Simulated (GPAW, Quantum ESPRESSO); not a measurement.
# Near-edge structure at the S K edge of KTiS2 (R-3m), part 2 of 2

What does one-electron theory with a core hole give for the S K edge of KTiS2 (R-3m)?

GPAW 26.7.0; X-ray absorption from dipole matrix elements to empty bands, plane-wave PAW LDA.

So far. Step 2 (The field without a hole): The mesh shows no gap, so the system is treated as a metal and the core electron is put at the Fermi level (neutral cell).

### Step 4. Spectrum with XCH, S atom 3

The holes are 6.3 Å apart. In GPAW the data set carries the hole's charge, so charge=0 means a charged cell and charge=-1 a neutral one. The excited electron is kept in the cell, where it fills the lowest empty states and screens the hole. After the field has converged, empty bands are computed with the density fixed and the dipole matrix elements are summed.

The absorber has 3 Ti at 2.52 Å and 3 K at 3.10 Å (distorted octahedral, site symmetry 3m).

File xas.py:

```python
import numpy as np
from ase import Atoms
from ase.parallel import parprint, paropen
from gpaw import GPAW, PW, FermiDirac, Mixer, MixerDif, setup_paths
from gpaw.test import gen
setup_paths.insert(0, '.')
gen('S', name='fch1s', xcname='LDA', corehole=(1, 0, 1), write_xml=True)
from gpaw.mpi import world
world.barrier()

atoms = Atoms('Ti3K3S6',
    cell=[[0, 6.34373291, 0],
     [5.49383385, 3.17186645, 0],
     [-1.83127795, -1.05728882, -7.29687015]],
    scaled_positions=[[0, 0, 0],
     [0.33333333, 0.33333333, 0],
     [0.66666667, 0.66666667, 0],
     [0, 0.5, 0.5],
     [0.33333333, 0.83333333, 0.5],
     [0.66666667, 0.16666667, 0.5],
     [0, 0.729474, 0.188422],
     [0.33333333, 0.06280733, 0.188422],
     [0.66666667, 0.39614067, 0.188422],
     [0, 0.270526, 0.811578],
     [0.33333333, 0.60385933, 0.811578],
     [0.66666667, 0.93719267, 0.811578]],
    pbc=True)
atoms.calc = calc = GPAW(legacy_gpaw=True, mode=PW(500, force_complex_dtype=True), xc='LDA', setups={6: 'fch1s'},
    kpts={'size': (3, 3, 3), 'gamma': True}, occupations=FermiDirac(0.1),
    charge=-1, mixer=Mixer(0.1, 5, 50), maxiter=150,
    convergence={'density': 0.0001, 'eigenstates': 1e-6}, txt='scf.txt')
energy = atoms.get_potential_energy() + calc.get_reference_energy()
ef = calc.get_fermi_level()
out = dict(energy=energy, fermi=ef, forces=atoms.get_forces().tolist())
parprint(f'all-electron energy {energy:.4f} eV, Fermi level {ef:.4f} eV')
ev = np.array([[calc.get_eigenvalues(k, s) for k in range(len(calc.get_ibz_k_points()))] for s in range(calc.get_number_of_spins())])
out['homo'], out['lumo'], out['counts'] = ev[ev < ef].max(), ev[ev > ef].min(), sorted(set((ev < ef).sum((0, 2)).tolist()))
out['filled'] = (ev[:, 0] < ef).sum(1).tolist()

from ase.units import Ha
from gpaw.xas import dipole_matrix_elements
nb = int(calc.get_number_of_electrons() / 2) + 169
top, nb = nb, nb + 8 + nb // 12
nscf = calc.fixed_density(kpts={'size': (4, 4, 3), 'gamma': True}, nbands=nb,
    convergence={'bands': top, 'eigenstates': 5e-3}, maxiter=60, txt='nscf.txt')
cell = atoms.cell.array
ops = [cell.T @ U.T @ np.linalg.inv(cell.T) for U in nscf.wfs.kd.symmetry.op_scc]
E = np.arange(-6, 34, 0.1)
fwhm = np.interp(E, [4, 25], [0.9, 3.5])
Y, X, zero, highest = 0, 0, 1e9, 1e9
for spin in range(nscf.get_number_of_spins()):
    wfs = nscf.wfs
    mine = wfs.bd.get_slice()  # this rank's bands
    A = dipole_matrix_elements(wfs.setups[6])
    eps = np.zeros((wfs.kd.nibzkpts, nb))
    d = np.zeros((3, A.shape[1], wfs.kd.nibzkpts, nb), complex)
    for kpt in wfs.kpt_u:
        if kpt.s == spin and 6 in kpt.P_ani:
            eps[kpt.k, mine] = kpt.eps_n * Ha
            d[:, :, kpt.k, mine] = (kpt.weight * wfs.nspins / 2) ** 0.5 * np.inner(A, kpt.P_ani[6])
    world.sum(eps)
    world.sum(d)
    T = np.einsum('amkn,bmkn->abkn', d, d.conj()).real
    T = sum(np.einsum('ai,ijkn,bj->abkn', R, T, R) for R in ops) / len(ops)
    empty = eps > ef
    zero, highest = min(zero, eps[empty].min()), min(highest, eps[:, top - 1].min())
    lines = [(eps, T, empty)] if spin == 0 else lines + [(eps, T, empty)]
for eps, T, empty in lines:
    f = np.einsum('aakn->akn', T).reshape(3, -1)
    x = eps.ravel() - zero
    w = np.interp(x, E, fwhm) / 2.35482
    g = np.exp(-0.5 * ((E[:, None] - x) / w) ** 2) / (w * (2 * np.pi) ** 0.5)
    Y = Y + (f * empty.ravel()) @ g.T
    X = X + (f * ~empty.ravel()) @ g.T
out.update(E=E.round(2).tolist(), xas=Y.tolist(), xes=X.tolist(), zero=zero, valid=highest - zero, nk=len(eps), nb=nb)
for i in range(0, len(E), 10):
    parprint(f'{E[i]:7.2f}', *(f'{v:10.3e}' for v in Y[:, i]))
import json
with paropen('out.json', 'w') as f:
    json.dump(out, f)
```

Launch:

```console
$ OMP_NUM_THREADS=1 mpirun -n 4 gpaw python xas.py
```

Numbers of over 12 decimals in the logs are rounded to 6 here.

The program printed:

```text
Input parameters:
  charge: -1
  convergence: {density: 0.0001,
                eigenstates: 1e-06}
  kpts: {gamma: True,
         size: (3, 3, 3)}
  maxiter: 150
  mixer: {backend: pulay,
          beta: 0.1,
          method: separate,
          nmaxold: 5,
          weight: 50}
  mode: {ecut: 500.0,
         force_complex_dtype: True,
         name: pw}
  occupations: {fixmagmom: False,
                name: fermi-dirac,
                width: 0.1}
  setups: {6: fch1s}

Initialize ...

[... PAW data sets ...]

Reference energy: -181006.330929  # eV

Spin-paired calculation

[... convergence settings ...]
Symmetries present (total): 1
  [... symmetry matrices ...]

27 k-points: 3 x 3 x 3 Monkhorst-Pack grid
14 k-points in the irreducible part of the Brillouin zone
       k-points in crystal coordinates                weights
   0:     0.00000000    0.00000000    0.00000000          1/27
   1:     0.00000000    0.00000000    0.33333333          2/27
   2:     0.00000000    0.33333333   -0.33333333          2/27
   3:     0.00000000    0.33333333    0.00000000          2/27
   4:     0.00000000    0.33333333    0.33333333          2/27
   5:     0.33333333   -0.33333333   -0.33333333          2/27
   6:     0.33333333   -0.33333333    0.00000000          2/27
   7:     0.33333333   -0.33333333    0.33333333          2/27
   8:     0.33333333    0.00000000   -0.33333333          2/27
   9:     0.33333333    0.00000000    0.00000000          2/27
          ...
  13:     0.33333333    0.33333333    0.33333333          2/27

Wave functions: Plane wave expansion
  Cutoff energy: 500.000 eV
  Number of coefficients (min, max): 6413, 6493
  Pulay-stress correction: 0.000000 eV/Ang^3 (de/decut=0.000000)
  Using FFTW library
  Wavefunction extrapolation:
    Improved wavefunction reuse through dual PAW basis

Occupation numbers: Fermi-Dirac:
  width: 0.1000  # eV

Eigensolver
   Davidson(niter=2)

Densities:
  Coarse grid: 35*35*40 grid
  Fine grid: 70*70*80 grid
  Total Charge: 0.000000

Density mixing:
  Method: separate
  Backend: pulay
  Linear mixing parameter: 0.1
  old densities: 5
  Width of damping distribution: 1.1
  Damping of long wavelength oscillations: 50

[... Hamiltonian set-up ...]
Number of atoms: 12
Number of atomic orbitals: 78
Number of bands in calculation: 64
Number of valence electrons: 100
Bands to converge: occupied

... initialized

Initializing position-dependent things.

Density initialized from atomic densities
Creating initial wave functions:
  64 bands from LCAO basis set

                    Ti
             Ti
               S
       Ti
        S        S
          K        K

            K       S

             S
       S

Atomic positions and initial magnetic moments

Positions:
   0 Ti     0.000000    0.000000    0.000000    ( 0.0000,  0.0000,  0.0000)
   1 Ti     1.831278    3.171866    0.000000    ( 0.0000,  0.0000,  0.0000)
   2 Ti     3.662556    6.343733    0.000000    ( 0.0000,  0.0000,  0.0000)
   3 K      1.831278    1.057289   -3.648435    ( 0.0000,  0.0000,  0.0000)
   4 K      3.662556    4.229155   -3.648435    ( 0.0000,  0.0000,  0.0000)
   5 K      0.000000    4.229155   -3.648435    ( 0.0000,  0.0000,  0.0000)
   6 S      3.662556    2.114578   -1.374891    ( 0.0000,  0.0000,  0.0000)
   7 S     -0.000000    2.114578   -1.374891    ( 0.0000,  0.0000,  0.0000)
   8 S      1.831278    5.286444   -1.374891    ( 0.0000,  0.0000,  0.0000)
   9 S     -0.000000   -0.000000   -5.921979    ( 0.0000,  0.0000,  0.0000)
  10 S      1.831278    3.171866   -5.921979    ( 0.0000,  0.0000,  0.0000)
  11 S      3.662556    6.343733   -5.921979    ( 0.0000,  0.0000,  0.0000)

Unit cell:
           periodic     x           y           z      points  spacing
  1. axis:    yes    0.000000    6.343733    0.000000    35     0.1570
  2. axis:    yes    5.493834    3.171866    0.000000    35     0.1522
  3. axis:    yes   -1.831278   -1.057289   -7.296870    40     0.1824

  Lengths:   6.343733   6.343733   7.597088
  Angles:  106.161187  97.999836  60.000000

Effective grid spacing dv^(1/3) = 0.1731

iter:   1   -87.199279
iter:   2   -85.822814   -0.56  -1.25
iter:   3   -83.204985   -0.81  -1.31
iter:   4   -83.205551   -1.94  -1.51
iter:   5   -83.162612c  -2.62  -1.54
iter:   6   -83.094975   -2.22  -1.58
iter:   7   -83.059809   -2.32  -1.87
iter:   8   -83.056789c  -2.99  -2.19
iter:   9   -83.048177c  -3.45  -2.35
iter:  10   -83.044388c  -4.33  -2.61
iter:  11   -83.043586c  -4.16  -2.80
iter:  12   -83.043770c  -4.83  -3.19
iter:  13   -83.043589c  -5.50  -3.22
iter:  14   -83.043572c  -5.73  -3.41
iter:  15   -83.043565c  -6.02c -3.56
iter:  16   -83.043527c  -6.12c -3.66
iter:  17   -83.043517c  -6.66c -3.83
iter:  18   -83.043520c  -6.90c -4.06c

Converged after 18 iterations.

Dipole moment: (0.362302, 0.209051, 0.413329) |e|*Ang

Energy contributions relative to reference atoms: (reference = -181006.330929)

Kinetic:        +48.199649
Potential:      -52.134363
External:        +0.000000
XC:             -76.678895
Entropy (-ST):   -0.311194
Local:           -2.274314
SIC:             +0.000000
--------------------------
Free energy:    -83.199117
Extrapolated:   -83.043520

Showing only first 2 kpts
 Kpt  Band  Eigenvalues  Occupancy
  0    48      6.37832    1.46512
  0    49      6.37837    1.46495
  0    50      6.57097    0.57039
  0    51      6.74827    0.12692

  1    48      6.38633    1.43318
  1    49      6.38645    1.43271
  1    50      6.74634    0.12924
[...]
Fermi level: 6.47909

No gap
No difference between direct/indirect transitions

Forces in eV/Ang:
  0 Ti    0.70798    0.40855    0.55127
  1 Ti   -0.70726    0.40738    0.54896
  2 Ti   -0.00065   -0.81621    0.54900
  3 K    -0.04971   -0.02886   -0.11916
  4 K    -0.00028    0.05760   -0.13032
  5 K     0.04968   -0.02895   -0.13034
  6 S    -0.00052   -0.00095   -0.42551
  7 S    -0.00030    0.00124   -0.01685
  8 S     0.00118   -0.00049   -0.01685
  9 S    -0.03474   -0.02033   -0.27114
 10 S    -0.00131    0.04249   -0.27002
 11 S     0.03589   -0.02251   -0.27010
Scalar-relativistic atomic LDA calculation for S (Sulfur, Z=16)
Core hole in 1s state (1s occupation: 1.0)
450 radial gridpoints.
|------------------------------------------------|
|------------------------------------------------|
[... the atom generator's iteration count ...]

Energy contributions:
-------------------------
Kinetic:     +307.027779
XC:           -20.036781
Potential:   -593.463960
-------------------------
Total:       -306.472962

state      eigenvalue         ekin         rmax
-----------------------------------------------
1s^1.0 :   -94.587655   125.271961        0.063
2s^2.0 :    -9.346963    20.537295        0.374
2p^6.0 :    -7.528664    20.376522        0.303
3s^2.0 :    -1.141348     3.532854        1.290
3p^4.0 :    -0.722112     2.839097        1.384
-----------------------------------------------
(units: Bohr and Hartree)

Generating PAW setup
Kinetic energy of the core from tauc = 289.375410
Cutoffs:
rc(s)=1.840
rc(p)=1.850
rc(d)=1.700
rc(vbar)=1.720
rc(comp)=1.430
rc(nct)=1.850

Kinetic energy of the core states: 288.605682
Charge: 1.0
Core electrons: 9.0
Valence electrons: 6.0
Pseudo-core charge: 0.024693
Shape function alpha=4.890
Pseudo-electron charge 6.344591
state    eigenvalue         norm
--------------------------------
3s(2) :    -1.141348     1.235204
*s    :    -0.141348
3p(4) :    -0.722112     0.962372
*p    :     0.277888
*d    :     0.000000
--------------------------------

Diagonalizing with gridspacing h=0.050

state   all-electron     PAW
-------------------------------
3s:      -1.141348    -1.142157
3p:      -0.722112    -0.722797
*d:                   -0.153507
*f:                   -0.016109
-------------------------------
all-electron energy -181089.3744 eV, Fermi level 6.4791 eV
[...]
31.00  3.237e-06  3.226e-06  2.560e-06
  32.00  3.337e-06  3.336e-06  2.592e-06
  33.00  3.180e-06  3.188e-06  2.502e-06
```

The S K spectrum, S atom 3, excited-electron core hole (neutral cell) (energy from the lowest empty level; intensity scaled to a mean of 1 over the first 20 eV; polarised curves are means over the symmetry-equivalent atoms):

```
E (eV)  isotropic  ε ⊥ c  ε ∥ c
  -2.0       0.00   0.00   0.00
  -0.5       0.09   0.11   0.07
   1.0       0.68   0.77   0.52
   2.5       0.86   0.62   1.35
   4.0       0.52   0.54   0.49
   5.5       1.30   1.29   1.32
   7.0       1.75   1.81   1.61
   8.5       1.68   1.51   2.01
  10.0       0.94   1.01   0.81
  11.5       0.65   0.71   0.52
  13.0       0.64   0.65   0.63
  14.5       0.62   0.62   0.64
  16.0       0.83   0.88   0.73
  17.5       1.09   1.11   1.05
  19.0       1.17   1.12   1.27
  20.5       0.95   0.83   1.18
  22.0       0.84   0.78   0.97
  23.5       0.83   0.85   0.80
  25.0       0.80   0.82   0.74
  26.5       0.79   0.79   0.80
  28.0       0.88   0.87   0.89
  29.5       1.03   1.07   0.96
```

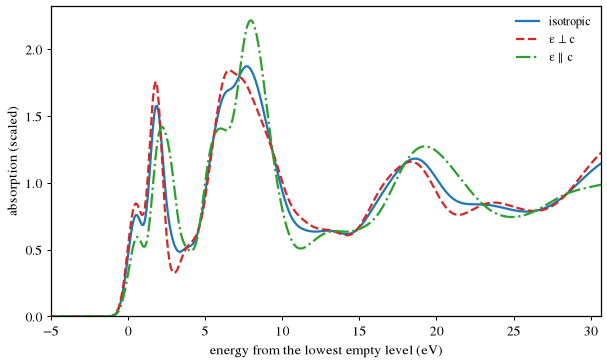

The S K edge, S atom 3, excited-electron core hole (neutral cell): main maxima at 1.9, 7.7 and 18.6 eV.

Main maxima below 24 eV (height): 0.5 eV (0.76), 1.9 eV (1.58), 7.7 eV (1.87) and 18.6 eV (1.18). A K edge sees empty p states; the first features are S p mixed into the empty d states of the Ti neighbours, and the broad ones above probably into the cations' higher empty bands.

The total-energy difference is 2473.63 eV. One term is added: -16.82 eV, since the hole is spin-paired here and a spin-polarised one costs that much less in the free atom (computed apart). The photon energy is then 2456.81 eV. The functional leaves an error in such absolute values: in the free atom LDA prices this hole 9.1 eV below PBE (computed apart), and PBE is itself good to a few eV.

### Step 5. Runs not followed above

These runs aren't followed: redraws of a spectrum that repeat one shown, runs with a planted fault or a state judged unsound, or a program's part that gave no sound spectrum.

| program | step | status | elapsed |
| --- | --- | --- | --- |
| Quantum ESPRESSO | ground state | converged | 95 s |
| Quantum ESPRESSO | no core hole | timeout | 7.3 min |
| Quantum ESPRESSO | supercell ground state | converged | 2.5 min |
| Quantum ESPRESSO | core-hole potential | converged | 0.61 s |
| Quantum ESPRESSO | supercell with XCH | converged | 2.5 min |
| Quantum ESPRESSO | spectrum with XCH | timeout | 10 min |
| Quantum ESPRESSO | supercell with XCH | converged | 2.6 min |
| Quantum ESPRESSO | edge energy | converged | 0 s |

### Step 6. What came out

```yaml
absorber_and_edge: S K, atom 3 of the ground-state input (counted from 1)
surroundings: 3 Ti at 2.52 Å and 3 K at 3.10 Å (distorted octahedral, site symmetry 3m)
highest_intensity_below_16_ev: 7.7 eV above the zero, height 1.87
photon_energy_of_the_zero_with_the_added_terms: 2456.8 eV (raw 2473.6 eV; LDA puts this hole about 9 eV below PBE, itself good to a few eV)
```

The S K edge of atom 3, with 3 Ti at 2.52 Å and 3 K at 3.10 Å (distorted octahedral, site symmetry 3m), has its highest intensity of the first 16 eV at 7.7 eV above the zero, near 2465 eV in photon energy (LDA puts this hole about 9 eV below PBE, itself good to a few eV), 1.9 times the mean level of the first 20 eV (Gaussian full width 0.9 eV up to 4 eV, rising linearly to 3.5 eV at 25 eV). At the S K edge of atom 3 polarisation matters most near 2.7 eV, where the curves differ by 0.8 on this scale. The same cell was also set up in Quantum ESPRESSO; that part failed, was judged unsound or used a data set known to give false states; its runs are listed without their results. 1 further run of this session is left out of this account as redundant. The primitive cell holds an odd number of electrons, so a spin-paired run has to come out metallic; that is right for a metal, but some such compounds are magnetic or distorted insulators. The holes are only 6.3 Å apart, so the shape is probably not converged with cell size; no larger cell was run here. The mesh is coarse (0.29 Å⁻¹ between points), so small maxima may be mesh ripples. The structure is a computed Materials Project entry and may be a hypothetical form.

[Banner, clock and machine lines of the logs are left out without a mark of their own.]

[Logs are printed without paths, hosts, clocks, repeated set-up lines and the standing remarks that a program may print on its own settings, such as how far it seeks lower states.]

[Hosts, paths, dates, database ids (printed as entryN), source tags and the programs' standing remarks are cut or masked in the printed files.]

[Lists of maxima count a maximum above −3 eV only where it reaches 4 % of the highest in the window and stands out from its surroundings by 2 % of it (1.5 % where it reaches 55 %); shoulders and weaker maxima are passed over, and of the rest the first, up to two pre-edge ones and the few strongest are named.]

[This study's Quantum ESPRESSO runs used version 7.5.]
